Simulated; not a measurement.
# The vacancy V_H in MgH2 (Pbcn) at charge −1, part 2 of 2

Aim: the structure, spin and electronic states of V_H in MgH2 (Pbcn) with charge −1. The model is a cell of 96 host atoms with 1 H taken out.

Plane-wave PAW DFT, PBEsol; relaxation and single points of a defect supercell at fixed charge in a uniform background.

So far: The starting structure; Relaxing the atoms, PBEsol.

## Step 3: Single point

Level of this step: plane-wave PAW DFT, PBEsol; single point of a charged defect supercell on the structure relaxed with PBEsol.

The relaxed structure is kept and the sampling changed to a 2×2×2 shifted mesh. This run also reports how far each state near the gap is spread.

The sampling is now a 2×2×2 shifted mesh.

File qm1.point/input.yaml:

```yaml
crystal:
  checkpoint: "../qm1.relax.run"
  host: checkpoint
total_charge: -1
basis:
  ecutwfc: 420
  xc_grid: 2
hamiltonian:
  xc: pbesol
kpoints:
  mp_grid: { grid: [2, 2, 2], shift: [0.5, 0.5, 0.5] }
scf:
  occupations: { method: fermi_dirac, width: 0.01 }
  max_iter: 80
output:
  forces: true
  eigenvalues: true
  charged_corrections:
    epsilon: [4.23, 4.33, 4.34]
    static_epsilon: [11.82, 11.4, 11.83]
    defect_position: [0.635002, 0.446964, 0.53945]
  eigenstates: { localisation: true }
  populations: true
  band_densities: [{ bands: [v1, v1] }, { bands: [c1, c1] }]
  write_density: true
  write_potential: true
  volumetric_format: npy
checkpoint:
  read: "../qm1.relax.run"
  write: "../qm1.point.run"
  compress: false
  write_wavefunctions: false
  write_every: 100000
```

On the command line:

```console
$ dft run input.yaml --threads 4 --pin off --max-ram 7536MiB --backend cpu --events-out ev --progress --plain --runs-dir out
```

Numbers of over 12 decimals in the logs are rounded to 6 here.

What it wrote:

```text
[...]
crystal.checkpoint: the structure is that of <dir>, a `relax` run, at its step 5: its result, under pbesol at a charge of -1 e; 95 atoms read, 0 with a starting moment; crystal.structure_sha256 for this input is
[...]
Crystal: 95 atoms, lattice volume = 945.341 Å³
Basis set: ecut = 420 eV, 18469 PW (Γ), exchange–correlation on 120×150×144 points (8 copies of the dense FFT grid, shifted against one another)
Bands: 287, of which v1, the nominal top of the filled ones, is band 192 counted from 1 (191 counted from 0)
Symmetry: 1 space group operations
[...]
k-points: 4 of 8 (time reversal used)
[...]
iter 1 solved again at ethr=1.29e-7 eV; its pass at ethr=3.10e-3 eV (dr2=4.96e-4 eV) is discarded
[...]
SCF iter   5: F=-62183.018523 eV  HF=-62183.018523 eV  |F-HF|=2.55e-10  |Δ(HF+E_count)|=   1.64e-8  Δρ=6.29e-7  dr2=3.36e-9  ethr=1.82e-11  ⟨swp⟩=5.0  Hψ=5202  notcnv=0
SCF 1 converged in 5 iterations: F = -62183.018523 eV  dr2 = 3.36e-9
[...]
SCF converged after 5 iterations
Free energy (F): -62183.018523 eV
[...]
Internal energy: -62183.018523 eV  (E = F + TS)
E sigma→0 (E₀):  -62183.018523 eV
Fermi energy:    5.298953 eV
[...]
--- Forces (eV/Å), atoms counted from 1 ---
  atom   1  Mg    -0.01232137    -0.00403541    -0.00204586
  atom   2  Mg    -0.00069022    -0.00471556     0.00004110
  [... 4 atoms left out ...]
  atom   7  H      0.00377088     0.00195374    -0.00430711
  [... 41 atoms left out ...]
  atom  49  Mg     0.01658152    -0.00301828    -0.01396033
  [... 12 atoms left out ...]
  atom  62  Mg    -0.00938192    -0.01537884     0.00739488
  [... 2 atoms left out ...]
  atom  65  H     -0.00506557     0.01547067     0.00923624
  [... 3 atoms left out ...]
  atom  69  H     -0.00136820    -0.00026900     0.00435767
  [... 10 atoms left out ...]
  atom  80  H      0.00408265    -0.01596303    -0.00188391
  [... 2 atoms left out ...]
  atom  83  H      0.00258844    -0.00581668     0.00496784
  [... 2 atoms left out ...]
  atom  86  Mg     0.00467060     0.00419781     0.00851283
  [... 6 atoms left out ...]
  atom  93  H     -0.00048738    -0.00632501    -0.00014588
  [... 1 atom left out ...]
  atom  95  H      0.00580222    -0.00632414    -0.01068124
  max |Σ_I F_I| component: 8.30e-6 eV/Å
[...]
F Makov-Payne    = n/a  (the rows are of the electrons' constant alone; dft place-levels tells what screens the charge)
[...]
--- Band table (eV) ---
[...]
[... further k-points left out ...]
--- Löwdin populations: 95 sites ---
  site symbol       q [e]
     0     Mg      8.5779
     1     Mg      8.5787
  [... 4 atoms left out ...]
     6      H      1.6736
  [... 41 atoms left out ...]
    48     Mg      8.8203
  [... 12 atoms left out ...]
    61     Mg      8.9717
  [... 2 atoms left out ...]
    64      H      1.6651
  [... 3 atoms left out ...]
    68      H      1.6730
  [... 10 atoms left out ...]
    79      H      1.6804
  [... 2 atoms left out ...]
    82      H      1.6701
  [... 2 atoms left out ...]
    85     Mg      8.7639
  [... 6 atoms left out ...]
    92      H      1.6737
  [... 1 atom left out ...]
    94      H      1.6721
  spilling = 0.008485 (of n_electrons = 384.000000)
--- Band densities, each state counted as filled ---
  window                                       electrons  max residual (eV)  cut levels
  bands: [v1, v1]                               2.000000             1.1e-9           0
  bands: [c1, c1]                               2.000000             2.3e-5           0
```

Wall time 87 s (4 threads of Arm Neoverse V1, shared host); peak memory 4.7 GiB; 5.6 min of CPU time.

Reading the cycles: dr2 is the Hartree energy of the density residual (eV), the measure of convergence; HF is the Harris–Foulkes estimate of the energy, which meets the free energy F at convergence.

Under PBEsol at a 2×2×2 shifted mesh the largest force component on this structure is 0.02 eV/Å.

States next to the filling edge at the first k-point, on the run's own zero (eigenstates.tsv). The participation number counts the atoms that a state is spread over, of 95; bands count from 0.

| spin | band | energy (eV) | occupation | participation | largest share on | share |
| --- | --- | --- | --- | --- | --- | --- |
| both | 186 | 1.864 | 2.00 | 46.8 | H54 | 0.05 |
| both | 187 | 1.924 | 2.00 | 53.7 | H92 | 0.04 |
| both | 188 | 1.966 | 2.00 | 48.2 | H23 | 0.05 |
| both | 189 | 2.013 | 2.00 | 51.6 | H58 | 0.04 |
| both | 190 | 2.062 | 2.00 | 53.2 | H7 | 0.04 |
| both | 191 | 4.513 | 2.00 | 11.2 | Mg62 | 0.20 |
| both | 192 | 6.088 | 0.00 | 92.3 | H88 | 0.01 |
| both | 193 | 6.274 | 0.00 | 93.1 | H33 | 0.01 |
| both | 194 | 6.465 | 0.00 | 92.1 | Mg49 | 0.02 |
| both | 195 | 6.564 | 0.00 | 91.1 | H41 | 0.02 |
| both | 196 | 6.666 | 0.00 | 88.9 | H5 | 0.02 |

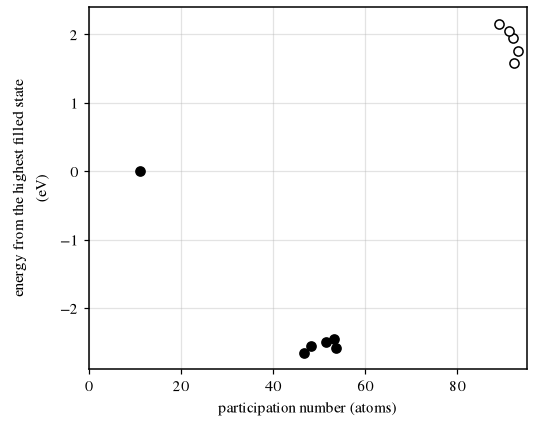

States next to the filling edge at the first k-point: energy against spread. Filled marks are occupied, open marks empty.

Under PBEsol at the first k-point of a 2×2×2 shifted mesh, the highest filled state is spread over 11 of 95 atoms, and the lowest empty one, 1.58 eV above it, is spread over 92 of 95 atoms.

Löwdin populations of the atoms near the centre, and their excess over far atoms of the same element, which can also hold differences between inequivalent host sites (the log counts sites from 0):

| atom | distance from the centre (Å) | electrons | excess |
| --- | --- | --- | --- |
| Mg62 | 1.61 | 8.972 | 0.394 |
| Mg49 | 1.80 | 8.820 | 0.243 |
| Mg86 | 1.87 | 8.764 | 0.186 |
| H80 | 2.51 | 1.680 | 0.008 |
| H83 | 2.73 | 1.670 | -0.002 |
| H69 | 2.74 | 1.673 | 0.001 |
| H95 | 2.77 | 1.672 | 0.000 |
| H93 | 2.78 | 1.674 | 0.001 |

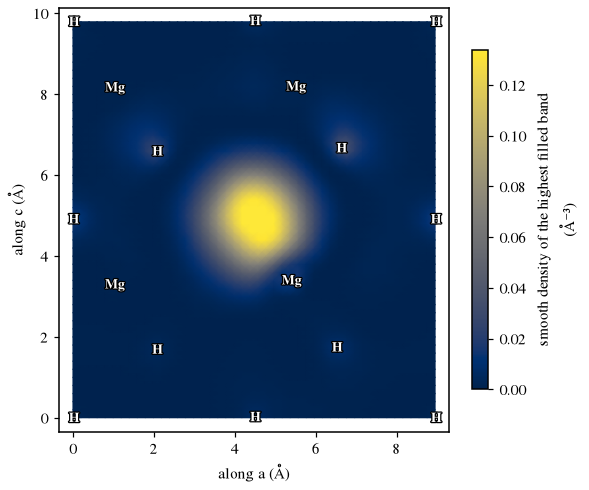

Smooth density of the highest filled band in the ac plane at fractional y = 0.447, through the centre, with atoms of Mg and H within 0.45 Å of it.

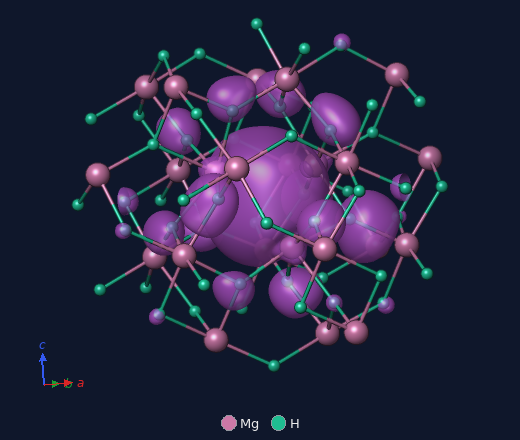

Surface of smooth density of the highest filled band = 0.0061 Å⁻³, which holds about 70 % of the integral of its size. Atoms within 5.5 Å of the centre are drawn.

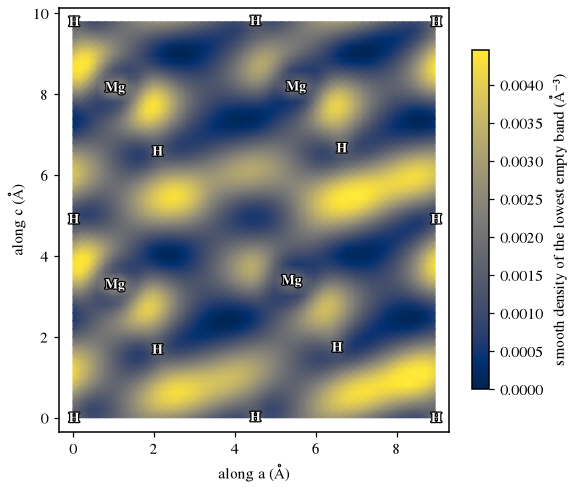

Smooth density of the lowest empty band in the ac plane at fractional y = 0.447, through the centre, with atoms of Mg and H within 0.45 Å of it.

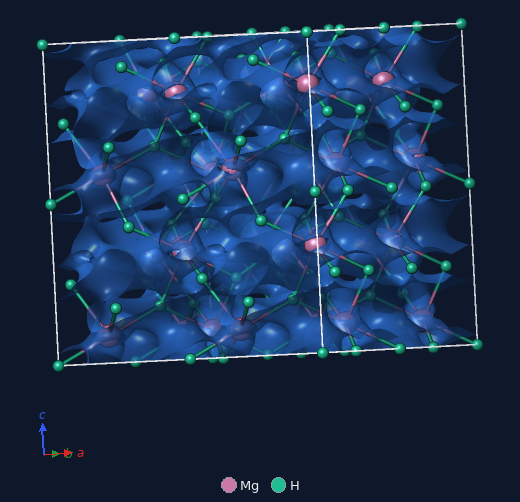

Surface of smooth density of the lowest empty band = 0.0021 Å⁻³, which holds about 70 % of the integral of its size. Bonds to atoms that aren't drawn are left out.

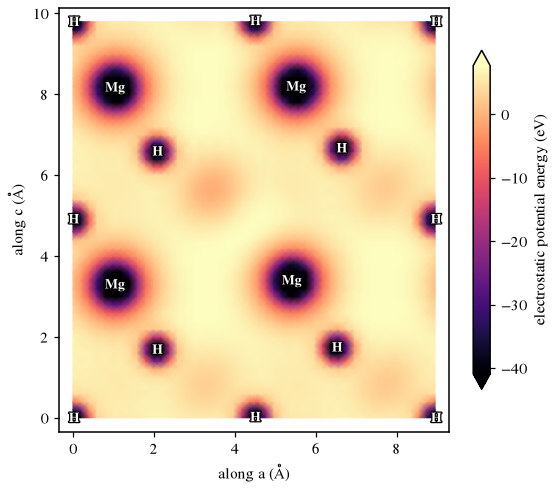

Electrostatic potential energy in the ac plane at fractional y = 0.447, through the centre, with atoms of Mg and H within 0.45 Å of it. With pseudopotentials it is smooth inside the atoms' cores, unlike the true potential.

## Step 4: A variation

The first relaxation is repeated from another random start, with a change in its input.

File qm1.try0/input.yaml:

```yaml
crystal:
  lattice:
    - [8.95206302, 0.0, 0.0]
    - [0.0, 10.78733776, 0.0]
    - [0.0, 0.0, 9.78929049]
  atoms:
    - { symbol: Mg, position: [0.25, 0.41523406, 0.375] }
    - { symbol: Mg, position: [0.0, 0.33476594, 0.125] }
[... 4 atom lines left out ...]
    - { symbol: H, position: [0.38500207, 0.3030364, 0.46055013] }
[... 25 atom lines left out ...]
    - { symbol: H, position: [0.36499793, 0.5530364, 0.46055013] }
[... 15 atom lines left out ...]
    - { symbol: Mg, position: [0.75, 0.41523406, 0.375] }
[... 5 atom lines left out ...]
    - { symbol: H, position: [0.88500207, 0.3030364, 0.46055013] }
[... 6 atom lines left out ...]
    - { symbol: Mg, position: [0.5, 0.33476594, 0.625] }
[... 2 atom lines left out ...]
    - { symbol: H, position: [0.86499793, 0.4469636, 0.71055013] }
[... 3 atom lines left out ...]
    - { symbol: H, position: [0.61499793, 0.1969636, 0.53944987] }
[... 10 atom lines left out ...]
    - { symbol: H, position: [0.86499793, 0.5530364, 0.46055013] }
[... 2 atom lines left out ...]
    - { symbol: H, position: [0.63500207, 0.5530364, 0.28944987] }
[... 2 atom lines left out ...]
    - { symbol: Mg, position: [0.75, 0.58476594, 0.625] }
[... 6 atom lines left out ...]
    - { symbol: H, position: [0.61499793, 0.6969636, 0.53944987] }
[... 1 atom line left out ...]
    - { symbol: H, position: [0.63500207, 0.5530364, 0.78944987] }
  host:
    repeats: [2, 2, 2]
    atoms:
      - { symbol: Mg, position: [0.5, 0.83046813, 0.75] }
      - { symbol: Mg, position: [0.0, 0.66953187, 0.25] }
      # ... 10 more atoms of the perfect host
total_charge: -1
basis:
  ecutwfc: 420
  xc_grid: 2
hamiltonian:
  xc: pbesol
kpoints:
  mp_grid: { grid: [1, 1, 1], shift: [0.25, 0.25, 0.25] }
scf:
  occupations: { method: fermi_dirac, width: 0.01 }
  max_iter: 80
output:
  forces: true
  charged_corrections:
    epsilon: [4.23, 4.33, 4.34]
    static_epsilon: [11.82, 11.4, 11.83]
    defect_position: [0.635002, 0.446964, 0.53945]
relax:
  f_tol: 0.02
  max_steps: 40
  random_displacement: { amplitude: 0.05, seed: 8040 }
magnetization:
  spin_polarized: true
  initial_magnetization: 2
```

What it wrote:

```text
[...]
Crystal: 95 atoms, lattice volume = 945.341 Å³
Basis set: ecut = 420 eV, 18469 PW (Γ), exchange–correlation on 120×150×144 points (8 copies of the dense FFT grid, shifted against one another)
Bands: 288, of which v1, the nominal top of the filled ones, is band 192 counted from 1 (191 counted from 0)
Symmetry: 1 space group operations
k-points: 1
[...]
Starting moments: Σ|m| = 2 μB on 95 of 95 sites
[...]
SCF iter   1: F=—  HF=-62202.712221 eV  |F-HF|=—  |Δ(HF+E_count)|=         —  Δρ=4.08e-2 (↑4.05e-2 ↓4.08e-2)  dr2=5.58e1  dr2_m=7.23e-2  M=2.000 μB ∫|m|=2.001 μB  β_m=1.00  ethr=3.10e-3  ⟨swp⟩=6.0  Hψ=2644  notcnv=0  defer=96
[...]
spin=Collinear: Resta preconditioning applied to the charge; magnetization (m = ρ↑ − ρ↓) channel mixes plain (no charge-response kernel on spin).
SCF iter   2: F=—  HF=-62192.082205 eV  |F-HF|=—  |Δ(HF+E_count)|=         —  Δρ=2.77e-2 (↑2.72e-2 ↓2.77e-2)  dr2=2.74e1  dr2_m=2.68e-2  M=0.000 μB ∫|m|=0.345 μB  β_m=0.30  ethr=3.10e-3  ⟨swp⟩=2.5  Hψ=740  notcnv=0  defer=181
[...]
SCF iter   8: F=—  HF=-62181.895439 eV  |F-HF|=—  |Δ(HF+E_count)|=   4.05e-3  Δρ=3.70e-4 (↑3.59e-4 ↓3.70e-4)  dr2=5.11e-5  dr2_m=1.13e-3  M=0.000 μB ∫|m|=0.072 μB  β_m=0.30  ethr=1.27e-7  ⟨swp⟩=3.0  Hψ=780  notcnv=0  defer=182
[...]
spin-set hold released at iteration 8 (site moments contracting): the magnetisation degrees of freedom join the quasi-Newton model from the next iteration; the mixer history was flushed
SCF iter   9: F=—  HF=-62181.897956 eV  |F-HF|=—  |Δ(HF+E_count)|=   2.52e-3  Δρ=2.88e-4 (↑2.75e-4 ↓2.88e-4)  dr2=3.40e-5  dr2_m=6.76e-4  M=0.000 μB ∫|m|=0.057 μB  β_m=0.65  ethr=1.33e-8  ⟨swp⟩=3.0  Hψ=538  notcnv=0  defer=182
[...]
SCF iter  12: F=-62181.901735 eV  HF=-62181.901735 eV  |F-HF|=1.19e-7  |Δ(HF+E_count)|=   4.36e-6  Δρ=1.96e-6 (↑1.96e-6 ↓1.90e-6)  dr2=7.43e-9  dr2_m=3.08e-8  M=0.000 μB ∫|m|=0.001 μB  ethr=8.05e-11  ⟨swp⟩=4.0  Hψ=1086  notcnv=0
WARN: the starting moments were not kept: the SCF closed with an absolute magnetisation of 8.6e-4 μB, where they sum to 2 μB in size (95 sites). That is at most 0.1 of that sum. [...]
SCF 1 converged in 12 iterations: F = -62181.901735 eV  dr2 = 7.43e-9
[...]
relax step   1: F+E_penalty+E_count = -62181.90173518 eV  Δ(F+E_penalty+E_count) = +0.000e0 eV  max|allowed force component| = 8.333e-1 eV/Å  Δτ_max = 0.0000 Å  (12 SCF iters, dr2 threshold 1.00e-5 eV, accepted)
[...]
relax step   2: F+E_penalty+E_count = -62182.91019262 eV  Δ(F+E_penalty+E_count) = -1.008e0 eV  max|allowed force component| = 2.014e-1 eV/Å  Δτ_max = 0.1947 Å  (5 SCF iters, dr2 threshold 4.34e-5 eV, accepted)
[...]
relax step   5: F+E_penalty+E_count = -62183.00730417 eV  Δ(F+E_penalty+E_count) = -1.873e-3 eV  max|allowed force component| = 5.531e-3 eV/Å  Δτ_max = 0.0152 Å  (5 SCF iters, accepted)
NSCF: frozen V_eff on 1 k-points
[...]
SCF converged after 5 iterations
Magnetization: 0.0000 μB (192.0000 up, 192.0000 down)
Absolute magnetization: 0.0000 μB (∫|ρ↑−ρ↓|, with the PAW one-centre terms)
[...]
Per-site moments (μB) at R_I (Å): [(-2.6078078312944086e-9, 0.780468), (-2.0095475608766325e-10, 0.785089), (5.668918465236822e-9, 0.779264), [... 92 left out ...]
Free energy (F): -62183.007304 eV
[...]
Internal energy: -62183.007304 eV  (E = F + TS)
E sigma→0 (E₀):  -62183.007304 eV
Fermi energy:    5.304861 eV
[...]
--- Forces (eV/Å), atoms counted from 1 ---
  atom   1  Mg    -0.00298619    -0.00135109    -0.00090185
  atom   2  Mg     0.00039353     0.00083132     0.00036350
  [... 30 atoms left out ...]
  atom  33  H      0.00110082    -0.00131601     0.00168173
  [... 15 atoms left out ...]
  atom  49  Mg     0.00170226    -0.00262923    -0.00553064
  [... 12 atoms left out ...]
  atom  62  Mg    -0.00337489    -0.00072653     0.00066959
  [... 2 atoms left out ...]
  atom  65  H      0.00189648    -0.00025163    -0.00169153
  [... 3 atoms left out ...]
  atom  69  H      0.00313986    -0.00069067     0.00427272
  [... 10 atoms left out ...]
  atom  80  H      0.00219594    -0.00228671     0.00076125
  [... 2 atoms left out ...]
  atom  83  H     -0.00096182    -0.00140914    -0.00132461
  [... 2 atoms left out ...]
  atom  86  Mg     0.00338906     0.00443622     0.00141886
[...]
atom  93  H      0.00061962     0.00027982    -0.00001999
  [... 1 atom left out ...]
  atom  95  H     -0.00176468     0.00105501     0.00033699
  max |Σ_I F_I| component: 2.81e-5 eV/Å
[...]
--- Band table (eV) ---
[...]
--- The result so far, ahead of a search for a lower minimum behind the relaxation; the run's own can be another ---
--- Relaxed structure (5 steps of the walk, 5 accepted, 0 SCFs on fresh bases) ---
  F+E_penalty+E_count = -62183.00730417 eV   max|allowed force component| = 5.531e-3 eV/Å
  atoms:
    - { symbol: Mg, position: [0.250288, 0.413350, 0.376827] }
    - { symbol: Mg, position: [-0.002170, 0.335838, 0.127991] }
[...]
- { symbol: H, position: [0.355749, 0.556438, 0.457687] }
[...]
- { symbol: Mg, position: [0.738323, 0.415455, 0.387163] }
[...]
- { symbol: Mg, position: [0.520242, 0.354305, 0.614789] }
[...]
- { symbol: H, position: [0.874437, 0.451343, 0.720687] }
[...]
- { symbol: H, position: [0.615035, 0.194026, 0.537459] }
[...]
- { symbol: H, position: [0.866313, 0.555372, 0.460010] }
    [... 2 atoms left out ...]
    - { symbol: H, position: [0.634005, 0.553913, 0.287584] }
    [... 2 atoms left out ...]
    - { symbol: Mg, position: [0.741587, 0.576287, 0.622120] }
    [... 6 atoms left out ...]
    - { symbol: H, position: [0.620361, 0.704514, 0.538165] }
    [... 1 atom left out ...]
    - { symbol: H, position: [0.638359, 0.555135, 0.797047] }
    [... 95 atoms left out ...]
```

Run time: 2.5 min. Hardware: 4 threads; peak memory 2.7 GiB; 9.9 min of CPU time.

The change under test: free moment. Keys that steer the run, such as step limits, occupations and the start, can differ too, as the input shows.

Step by step:

| step | energy less that of the first step (eV) | largest force component (eV/Å) |
| --- | --- | --- |
| 1 | 0.0000 | 0.8333 |
| 2 | -1.0085 | 0.2014 |
| 3 | -1.0890 | 0.1145 |
| 4 | -1.1037 | 0.0309 |
| 5 | -1.1056 | 0.0055 |

The atoms that moved most (Å, from the sites as typed, ahead of the random displacement, the mean shift of all atoms taken out):

| atom | dx | dy | dz | length |
| --- | --- | --- | --- | --- |
| Mg62 | 0.180 | 0.212 | -0.103 | 0.297 |
| Mg49 | -0.106 | 0.004 | 0.116 | 0.157 |
| H65 | 0.084 | 0.049 | 0.096 | 0.136 |
| Mg86 | -0.076 | -0.090 | -0.031 | 0.122 |
| H33 | -0.084 | 0.038 | -0.031 | 0.097 |
| H93 | 0.047 | 0.083 | -0.016 | 0.097 |
| H23 | 0.033 | 0.056 | -0.050 | 0.082 |
| H95 | 0.029 | 0.024 | 0.071 | 0.080 |

With the change (free moment) the relaxation ends 0.000 eV below the first, level with it.

The relaxation ends 12 meV an atom lower than the displaced start, with a largest force component of 0.0055 eV/Å. No moment survives the cycle: this start ends non-magnetic.

## Step 5: Results

```json
{
 "charge": "−1",
 "total moment": "none, the run has no spin polarisation",
 "energy gained in the first finished relaxation of this state as set up": "0.94 eV, from the randomly displaced start",
 "largest displacement from the ideal sites": "0.30 Å",
 "atoms nearest to the centre": "Mg 1.61, Mg 1.80, Mg 1.87, H 2.51, H 2.73, H 2.74, H 2.77, H 2.78, H 2.78 Å",
 "correction by place-levels, image charge and alignment (PBEsol)": "0.18 eV",
 "highest filled state at the first k-point": "spread over 11 of 95 atoms",
 "lowest empty state at the first k-point": "1.58 eV above it, spread over 92 of 95 atoms"
}
```

At charge −1 the cell relaxes by 0.94 eV from its start (a figure that depends in part on that start) in its first finished relaxation; after the last one (PBEsol) atoms stand up to 0.30 Å from the ideal sites; at the first k-point the highest filled state is spread over 11 of 95 atoms and the lowest empty one lies 1.58 eV above it. place-levels (PBEsol) holds charge −1 at 0 μB, and puts (0/−1) at 2.69 eV above the valence top, with a gap of 3.40 eV. The energy fell by 0.937 eV from the randomly displaced start; against the sites as typed, Mg62 ends farthest off, by 0.30 Å, once the mean shift is taken out. Against a neutral run at the same places, place-levels reads the difference in charge as narrow (1.16 Å where it is widest against the cell, wide from 1.55 Å); the carrier so read can be that of either run. With the change (free moment) the relaxation ends 0.000 eV below the first, level with it. Limits: the images are only 9.0 Å apart; PBEsol makes the gap too small and tends to spread out bound carriers.

[Logs are printed without paths, hosts, clocks, repeated set-up lines and the standing remarks that a program may print on its own settings, such as how far it seeks lower states.]

[Hosts, paths, dates, database ids (printed as entryN), source tags and the programs' standing remarks are cut or masked in the printed files.]

[A defect's name tells the site on which it was built; relaxed atoms can leave that site.]

[For some hosts the program warned that the k-mesh of the response run may be too coarse for force constants and the static dielectric constant; such warnings are not shown here.]
